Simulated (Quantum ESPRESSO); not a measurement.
Band-structure run of YbS (part 1 of 2)

- system: YbS (Fm-3m, 2 atoms in the cell)
- method: Kohn-Sham DFT of a periodic cell, PBEsol, SSSP 1.3 efficiency PBE, spin-polarised (Quantum ESPRESSO 7.5)

The structure derives from an entry of the Crystallography Open Database.

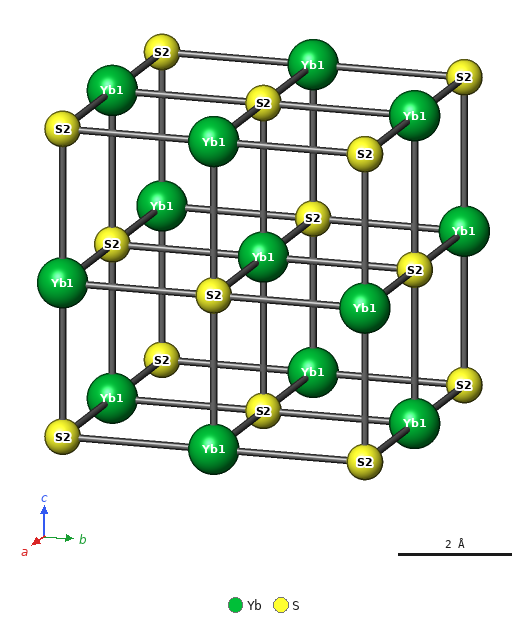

Fig. 1: The structure (ball-and-stick view of the cell 4 times as large as that of the calculation, set on its symmetry axes, seen slightly off an axis; atoms are numbered from 1 in the order of the input). An atom can appear more than once, as a periodic image. Near neighbours in the periodic cell (some may lie outside the picture): Yb has 6 S at 2.84 Å; S has 6 Yb at 2.84 Å.

### Input file
```
&CONTROL
  calculation = 'scf'
  prefix = 'pwscf'
  outdir = './tmp'
  pseudo_dir = './pseudo'
  tprnfor = .true.
  tstress = .true.
  disk_io = 'low'
/
&SYSTEM
  ibrav = 0
  nat = 2
  ntyp = 2
  ecutwfc = 55
  ecutrho = 440
  nbnd = 25
  input_dft = 'pbesol'
  occupations = 'smearing'
  smearing = 'fd'
  degauss = 0.00367493
  nspin = 2
  starting_magnetization(1) = 0.0417
  starting_magnetization(2) = 0
/
&ELECTRONS
  conv_thr = 4d-10
  electron_maxstep = 120
  mixing_beta = 0.3
/
ATOMIC_SPECIES
Yb   173.0540 Yb.paw.z_24.atompaw.wentzcovitch.v1.2.upf
S     32.0600 s_pbe_v1.4.uspp.F.UPF
CELL_PARAMETERS angstrom
   0.0000000000    2.8385000000    2.8385000000
   2.8385000000    0.0000000000    2.8385000000
   2.8385000000    2.8385000000    0.0000000000
ATOMIC_POSITIONS crystal
Yb     0.5000000000    0.5000000000    0.5000000000
S      0.0000000000    0.0000000000    0.0000000000
K_POINTS automatic
8 8 8 0 0 0
```

### File bands.in
```
&CONTROL
  calculation = 'bands'
  prefix = 'pwscf'
  outdir = './tmp'
  pseudo_dir = './pseudo'
  disk_io = 'low'
  verbosity = 'high'
/
&SYSTEM
  ibrav = 0
  nat = 2
  ntyp = 2
  ecutwfc = 55
  ecutrho = 440
  nbnd = 25
  input_dft = 'pbesol'
  occupations = 'smearing'
  smearing = 'fd'
  degauss = 0.00367493
  nspin = 2
  starting_magnetization(1) = 0.0417
  starting_magnetization(2) = 0
/
&ELECTRONS
  conv_thr = 1d-08
  electron_maxstep = 120
  mixing_beta = 0.3
  diago_full_acc = .true.
  startingwfc = 'random'
/
ATOMIC_SPECIES
Yb   173.0540 Yb.paw.z_24.atompaw.wentzcovitch.v1.2.upf
S     32.0600 s_pbe_v1.4.uspp.F.UPF
CELL_PARAMETERS angstrom
   0.0000000000    2.8385000000    2.8385000000
   2.8385000000    0.0000000000    2.8385000000
   2.8385000000    2.8385000000    0.0000000000
ATOMIC_POSITIONS crystal
Yb     0.5000000000    0.5000000000    0.5000000000
S      0.0000000000    0.0000000000    0.0000000000
K_POINTS crystal
60
 0.0000000000  0.0000000000  0.0000000000 1
 0.0625000000  0.0000000000  0.0625000000 1
 0.1250000000  0.0000000000  0.1250000000 1
 0.1875000000  0.0000000000  0.1875000000 1
 0.2500000000  0.0000000000  0.2500000000 1
 0.3125000000  0.0000000000  0.3125000000 1
 0.3750000000  0.0000000000  0.3750000000 1
 0.4375000000  0.0000000000  0.4375000000 1
 0.5000000000  0.0000000000  0.5000000000 1
 0.5000000000  0.0625000000  0.5625000000 1
 0.5000000000  0.1250000000  0.6250000000 1
 0.5000000000  0.1875000000  0.6875000000 1
 0.5000000000  0.2500000000  0.7500000000 1
 0.4375000000  0.3125000000  0.7500000000 1
 0.3750000000  0.3750000000  0.7500000000 1
 0.3375000000  0.3375000000  0.6750000000 1
 0.3000000000  0.3000000000  0.6000000000 1
 0.2625000000  0.2625000000  0.5250000000 1
 0.2250000000  0.2250000000  0.4500000000 1
 0.1875000000  0.1875000000  0.3750000000 1
 0.1500000000  0.1500000000  0.3000000000 1
 0.1125000000  0.1125000000  0.2250000000 1
 0.0750000000  0.0750000000  0.1500000000 1
 0.0375000000  0.0375000000  0.0750000000 1
 0.0000000000  0.0000000000  0.0000000000 1
 0.0625000000  0.0625000000  0.0625000000 1
 0.1250000000  0.1250000000  0.1250000000 1
 0.1875000000  0.1875000000  0.1875000000 1
 0.2500000000  0.2500000000  0.2500000000 1
 0.3125000000  0.3125000000  0.3125000000 1
 0.3750000000  0.3750000000  0.3750000000 1
 0.4375000000  0.4375000000  0.4375000000 1
 0.5000000000  0.5000000000  0.5000000000 1
 0.5250000000  0.4500000000  0.5250000000 1
 0.5500000000  0.4000000000  0.5500000000 1
 0.5750000000  0.3500000000  0.5750000000 1
 0.6000000000  0.3000000000  0.6000000000 1
 0.6250000000  0.2500000000  0.6250000000 1
 0.5833333333  0.2500000000  0.6666666667 1
 0.5416666667  0.2500000000  0.7083333333 1
 0.5000000000  0.2500000000  0.7500000000 1
 0.5000000000  0.2857142857  0.7142857143 1
 0.5000000000  0.3214285714  0.6785714286 1
 0.5000000000  0.3571428571  0.6428571429 1
 0.5000000000  0.3928571429  0.6071428571 1
 0.5000000000  0.4285714286  0.5714285714 1
 0.5000000000  0.4642857143  0.5357142857 1
 0.5000000000  0.5000000000  0.5000000000 1
 0.4821428571  0.4821428571  0.5357142857 1
 0.4642857143  0.4642857143  0.5714285714 1
 0.4464285714  0.4464285714  0.6071428571 1
 0.4285714286  0.4285714286  0.6428571429 1
 0.4107142857  0.4107142857  0.6785714286 1
 0.3928571429  0.3928571429  0.7142857143 1
 0.3750000000  0.3750000000  0.7500000000 1
 0.6250000000  0.2500000000  0.6250000000 1
 0.5937500000  0.1875000000  0.5937500000 1
 0.5625000000  0.1250000000  0.5625000000 1
 0.5312500000  0.0625000000  0.5312500000 1
 0.5000000000  0.0000000000  0.5000000000 1
```

Machine: 2 threads of Arm Neoverse V2, 24 GiB of memory available, shared host.

Run as:
```bash
OMP_NUM_THREADS=1 mpirun -n 2 pw.x -nk 2 -in pw.in > pw.out
OMP_NUM_THREADS=1 mpirun -n 2 pw.x -nk 2 -in bands.in > bands.out
```

### Output
```
This program is part of the open-source Quantum ESPRESSO suite
     for quantum simulation of materials; please cite
         "P. Giannozzi et al., J. Phys.:Condens. Matter 21 395502 (2009);
         "P. Giannozzi et al., J. Phys.:Condens. Matter 29 465901 (2017);
         "P. Giannozzi et al., J. Chem. Phys. 152 154105 (2020);
          URL
     in publications or presentations arising from this work. More details at

     file Yb.paw.z_24.atompaw.wentzcovitch.v1.2.upf: wavefunction(s)  6S 0P 5D 0D 4F 0F renormalized

     IMPORTANT: XC functional enforced from input :
     Exchange-correlation= PBESOL
                           (   1   4  10   8   0   0   0)
     Any further DFT definition will be discarded
     Please, verify this is what you really want

     Message from routine setup:
     using ibrav=0 with symmetry is DISCOURAGED, use correct ibrav instead

     K-points division:     npool     =       2
     Subspace diagonalization in iterative solution of the eigenvalue problem:
     a serial algorithm will be used

     G-vector sticks info
     --------------------
     sticks:   dense  smooth     PW     G-vecs:    dense   smooth      PW
     Sum        1735     859    253                47855    16889    2741

     Using Slab Decomposition

     bravais-lattice index     =            0
     lattice parameter (alat)  =       7.5858  a.u.
     unit-cell volume          =     308.6692 (a.u.)^3
     number of atoms/cell      =            2
     number of atomic types    =            2
     number of electrons       =        30.00
     number of Kohn-Sham states=           25
     kinetic-energy cutoff     =      55.0000  Ry
     charge density cutoff     =     440.0000  Ry
     scf convergence threshold =      4.0E-10
     mixing beta               =       0.3000
     number of iterations used =            8  plain     mixing
     Exchange-correlation= PBESOL
                           (   1   4  10   8   0   0   0)

     celldm(1)=   7.585824  celldm(2)=   0.000000  celldm(3)=   0.000000
     celldm(4)=   0.000000  celldm(5)=   0.000000  celldm(6)=   0.000000

     crystal axes: (cart. coord. in units of alat)
               a(1) = (   0.000000   0.707107   0.707107 )
               a(2) = (   0.707107   0.000000   0.707107 )
               a(3) = (   0.707107   0.707107   0.000000 )

     reciprocal axes: (cart. coord. in units 2 pi/alat)
               b(1) = ( -0.707107  0.707107  0.707107 )
               b(2) = (  0.707107 -0.707107  0.707107 )
               b(3) = (  0.707107  0.707107 -0.707107 )

     PseudoPot. # 1 for Yb read from file:
     Yb.paw.z_24.atompaw.wentzcovitch.v1.2.upf
     Pseudo is Projector augmented-wave + core cor, Zval = 24.0
     Generated using ATOMPAW code
     Shape of augmentation charge: BESSEL
     Using radial grid of 1117 points,  8 beta functions with:
                l(1) =   0
                l(2) =   0
                l(3) =   1
                l(4) =   1
                l(5) =   2
                l(6) =   2
                l(7) =   3
                l(8) =   3
     Q(r) pseudized with 0 coefficients

     PseudoPot. # 2 for S  read from file:
     s_pbe_v1.4.uspp.F.UPF
     Pseudo is Ultrasoft + core correction, Zval =  6.0
     Generated by new atomic code, or converted to UPF format
     Using radial grid of  907 points,  6 beta functions with:
                l(1) =   0
                l(2) =   0
                l(3) =   1
                l(4) =   1
                l(5) =   2
                l(6) =   2
     Q(r) pseudized with  8 coefficients,  rinner =    1.300   1.300   1.300
                                                       1.300   1.300

     atomic species   valence    mass     pseudopotential
     Yb               24.00   173.05400     Yb( 1.00)
     S                 6.00    32.06000     S ( 1.00)

     Starting magnetic structure
     atomic species   magnetization
     Yb              0.042
     S               0.000

     48 Sym. Ops., with inversion, found

   Cartesian axes

     site n.     atom                  positions (alat units)
         1        Yb     tau(   1) = (   0.7071068   0.7071068   0.7071068  )
         2        S      tau(   2) = (   0.0000000   0.0000000   0.0000000  )

     number of k points=    29  Fermi-Dirac smearing, width (Ry)=  0.0037
                       cart. coord. in units 2pi/alat
        k(    1) = (   0.0000000   0.0000000   0.0000000), wk =   0.0019531
        k(    2) = (   0.0883883   0.0883883  -0.0883883), wk =   0.0156250
        k(    3) = (   0.1767767   0.1767767  -0.1767767), wk =   0.0156250
        k(    4) = (   0.2651650   0.2651650  -0.2651650), wk =   0.0156250
        k(    5) = (  -0.3535534  -0.3535534   0.3535534), wk =   0.0078125
        k(    6) = (   0.1767767   0.0000000   0.0000000), wk =   0.0117188
        k(    7) = (   0.2651650   0.0883883  -0.0883883), wk =   0.0468750
        k(    8) = (   0.3535534   0.1767767  -0.1767767), wk =   0.0468750
        k(    9) = (  -0.2651650  -0.4419417   0.4419417), wk =   0.0468750
        k(   10) = (  -0.1767767  -0.3535534   0.3535534), wk =   0.0468750
        k(   11) = (  -0.0883883  -0.2651650   0.2651650), wk =   0.0468750
        k(   12) = (   0.0000000  -0.1767767   0.1767767), wk =   0.0234375
        k(   13) = (   0.3535534   0.0000000   0.0000000), wk =   0.0117188
        k(   14) = (   0.4419417   0.0883883  -0.0883883), wk =   0.0468750
        k(   15) = (  -0.1767767  -0.5303301   0.5303301), wk =   0.0468750
        k(   16) = (  -0.0883883  -0.4419417   0.4419417), wk =   0.0468750
        k(   17) = (   0.0000000  -0.3535534   0.3535534), wk =   0.0234375
        k(   18) = (   0.5303301  -0.0000000   0.0000000), wk =   0.0117188
        k(   19) = (  -0.0883883  -0.6187184   0.6187184), wk =   0.0468750
        k(   20) = (   0.0000000  -0.5303301   0.5303301), wk =   0.0234375
        k(   21) = (  -0.7071068   0.0000000   0.0000000), wk =   0.0058594
        k(   22) = (   0.3535534   0.1767767   0.0000000), wk =   0.0468750
        k(   23) = (  -0.2651650  -0.4419417   0.6187184), wk =   0.0937500
        k(   24) = (  -0.1767767  -0.3535534   0.5303301), wk =   0.0468750
        k(   25) = (  -0.1767767  -0.5303301   0.7071068), wk =   0.0468750
        k(   26) = (  -0.0883883  -0.4419417   0.6187184), wk =   0.0937500
        k(   27) = (   0.0000000  -0.3535534   0.5303301), wk =   0.0468750
        k(   28) = (  -0.7071068   0.1767767  -0.0000000), wk =   0.0234375
        k(   29) = (  -0.7071068   0.3535534   0.0000000), wk =   0.0117188

     Dense  grid:    47855 G-vectors     FFT dimensions: (  54,  54,  54)

     Smooth grid:    16889 G-vectors     FFT dimensions: (  36,  36,  36)

     Generating pointlists ...
     new r_m :   0.2917 (alat units)  2.2126 (a.u.) for type    1
     new r_m :   0.2917 (alat units)  2.2126 (a.u.) for type    2

     Initial potential from superposition of free atoms

     starting charge      29.9960, renormalised to      30.0000
     Starting wfcs are   36 randomized atomic wfcs
     Checking if some PAW data can be deallocated...

     Self-consistent Calculation

     iteration #  1     ecut=    55.00 Ry     beta= 0.30
     Davidson diagonalization with overlap
     ethr =  1.00E-02,  avg # of iterations =  7.0

     total energy              =   -1026.60998507 Ry
     estimated scf accuracy    <       0.34601504 Ry

     total magnetization       =     0.00 Bohr mag/cell
     absolute magnetization    =     0.04 Bohr mag/cell

     iteration #  2     ecut=    55.00 Ry     beta= 0.30
     Davidson diagonalization with overlap
     ethr =  1.15E-03,  avg # of iterations =  2.4

     total energy              =   -1026.51693628 Ry
     estimated scf accuracy    <       0.89270500 Ry

     total magnetization       =     0.80 Bohr mag/cell
     absolute magnetization    =     0.86 Bohr mag/cell

     iteration #  3     ecut=    55.00 Ry     beta= 0.30
     Davidson diagonalization with overlap
     ethr =  1.15E-03,  avg # of iterations =  2.0

     total energy              =   -1026.75607103 Ry
     estimated scf accuracy    <       0.12749663 Ry

     total magnetization       =     0.00 Bohr mag/cell
     absolute magnetization    =     0.04 Bohr mag/cell

     iteration #  4     ecut=    55.00 Ry     beta= 0.30
     Davidson diagonalization with overlap
     ethr =  4.25E-04,  avg # of iterations =  1.4

     total energy              =   -1026.75230730 Ry
     estimated scf accuracy    <       0.02692150 Ry

     total magnetization       =     0.03 Bohr mag/cell
     absolute magnetization    =     0.08 Bohr mag/cell

     iteration #  5     ecut=    55.00 Ry     beta= 0.30
     Davidson diagonalization with overlap
     ethr =  8.97E-05,  avg # of iterations =  4.3

     total energy              =   -1026.76599259 Ry
     estimated scf accuracy    <       0.04731024 Ry

     total magnetization       =     0.10 Bohr mag/cell
     absolute magnetization    =     0.13 Bohr mag/cell

     iteration #  6     ecut=    55.00 Ry     beta= 0.30
     Davidson diagonalization with overlap
     ethr =  8.97E-05,  avg # of iterations =  1.0

     total energy              =   -1026.74855038 Ry
     estimated scf accuracy    <       0.03113280 Ry

     total magnetization       =     0.08 Bohr mag/cell
     absolute magnetization    =     0.10 Bohr mag/cell

     iteration #  7     ecut=    55.00 Ry     beta= 0.30
     Davidson diagonalization with overlap
     ethr =  8.97E-05,  avg # of iterations =  2.0

     total energy              =   -1026.75828363 Ry
     estimated scf accuracy    <       0.02249708 Ry

     total magnetization       =    -0.00 Bohr mag/cell
     absolute magnetization    =     0.01 Bohr mag/cell

     iteration #  8     ecut=    55.00 Ry     beta= 0.30
     Davidson diagonalization with overlap
     ethr =  7.50E-05,  avg # of iterations =  1.2

     total energy              =   -1026.76217961 Ry
     estimated scf accuracy    <       0.00008526 Ry

     total magnetization       =     0.02 Bohr mag/cell
     absolute magnetization    =     0.04 Bohr mag/cell

     iteration #  9     ecut=    55.00 Ry     beta= 0.30
     Davidson diagonalization with overlap
     c_bands:  1 eigenvalues not converged
     ethr =  2.84E-07,  avg # of iterations =  5.6

     total energy              =   -1026.76228798 Ry
     estimated scf accuracy    <       0.00004096 Ry

     total magnetization       =     0.01 Bohr mag/cell
     absolute magnetization    =     0.03 Bohr mag/cell

     iteration # 10     ecut=    55.00 Ry     beta= 0.30
     Davidson diagonalization with overlap
     ethr =  1.37E-07,  avg # of iterations =  1.3

     total energy              =   -1026.76226655 Ry
     estimated scf accuracy    <       0.00010784 Ry

     total magnetization       =     0.01 Bohr mag/cell
     absolute magnetization    =     0.02 Bohr mag/cell

     iteration # 11     ecut=    55.00 Ry     beta= 0.30
     Davidson diagonalization with overlap
     ethr =  1.37E-07,  avg # of iterations =  2.0

     total energy              =   -1026.76229128 Ry
     estimated scf accuracy    <       0.00001042 Ry

     total magnetization       =     0.01 Bohr mag/cell
     absolute magnetization    =     0.01 Bohr mag/cell

     iteration # 12     ecut=    55.00 Ry     beta= 0.30
     Davidson diagonalization with overlap
     ethr =  3.47E-08,  avg # of iterations =  1.1

     total energy              =   -1026.76228623 Ry
     estimated scf accuracy    <       0.00001630 Ry

     total magnetization       =     0.00 Bohr mag/cell
     absolute magnetization    =     0.00 Bohr mag/cell

     iteration # 13     ecut=    55.00 Ry     beta= 0.30
     Davidson diagonalization with overlap
     ethr =  3.47E-08,  avg # of iterations =  2.0

     total energy              =   -1026.76228873 Ry
     estimated scf accuracy    <       0.00000068 Ry

     total magnetization       =    -0.00 Bohr mag/cell
     absolute magnetization    =     0.00 Bohr mag/cell

     iteration # 14     ecut=    55.00 Ry     beta= 0.30
     Davidson diagonalization with overlap
     ethr =  2.25E-09,  avg # of iterations =  2.1

     total energy              =   -1026.76228916 Ry
     estimated scf accuracy    <       0.00000013 Ry

     total magnetization       =    -0.00 Bohr mag/cell
     absolute magnetization    =     0.00 Bohr mag/cell

     iteration # 15     ecut=    55.00 Ry     beta= 0.30
     Davidson diagonalization with overlap
     ethr =  4.42E-10,  avg # of iterations =  2.3

     total energy              =   -1026.76228921 Ry
     estimated scf accuracy    <       0.00000014 Ry

     total magnetization       =     0.00 Bohr mag/cell
     absolute magnetization    =     0.00 Bohr mag/cell

     iteration # 16     ecut=    55.00 Ry     beta= 0.30
     Davidson diagonalization with overlap
     ethr =  4.42E-10,  avg # of iterations =  1.1

     total energy              =   -1026.76228924 Ry
     estimated scf accuracy    <       0.00000004 Ry

     total magnetization       =    -0.00 Bohr mag/cell
     absolute magnetization    =     0.00 Bohr mag/cell

     iteration # 17     ecut=    55.00 Ry     beta= 0.30
     Davidson diagonalization with overlap
     ethr =  1.37E-10,  avg # of iterations =  1.6

     total energy              =   -1026.76228925 Ry
     estimated scf accuracy    <          2.6E-09 Ry

     total magnetization       =     0.00 Bohr mag/cell
     absolute magnetization    =     0.00 Bohr mag/cell

     iteration # 18     ecut=    55.00 Ry     beta= 0.30
     Davidson diagonalization with overlap
     ethr =  8.80E-12,  avg # of iterations =  4.0

     Magnetic moment per site  (integrated on atomic sphere of radius R)
     atom   1 (R=0.292)  charge= 21.7108  magn=  0.0000
     atom   2 (R=0.292)  charge=  5.2216  magn=  0.0000

     End of self-consistent calculation

 ------ SPIN UP ------------

          k = 0.0000 0.0000 0.0000 (  2109 PWs)   bands (ev):

   -39.5101 -11.7630 -11.7630 -11.7630  -1.7499   9.5788   9.5788   9.5788
    12.0338  12.1491  12.1491  12.1491  12.3968  12.3968  12.3968  13.2266
    13.8994  13.8994  13.8994  14.8363  14.8363  20.4059  25.9060  25.9060
    25.9060

          k = 0.0884 0.0884-0.0884 (  2118 PWs)   bands (ev):

   -39.5093 -11.7964 -11.7658 -11.7658  -1.6130   8.8625   9.3547   9.3547
    12.0285  12.1274  12.1274  12.1496  12.2487  12.2895  12.2895  13.7195
    14.2200  14.2200  14.4154  15.4140  15.4140  21.1098  24.2211  24.9644
    24.9644

          k = 0.1768 0.1768-0.1768 (  2115 PWs)   bands (ev):

   -39.5073 -11.8752 -11.7726 -11.7726  -1.2638   7.6136   8.8963   8.8963
    12.0112  12.0873  12.0873  12.1507  12.1578  12.1698  12.1698  14.0405
    15.0287  15.0287  15.9744  16.7941  16.7941  21.4549  22.9777  22.9777
    23.4634

          k = 0.2652 0.2652-0.2652 (  2126 PWs)   bands (ev):
```
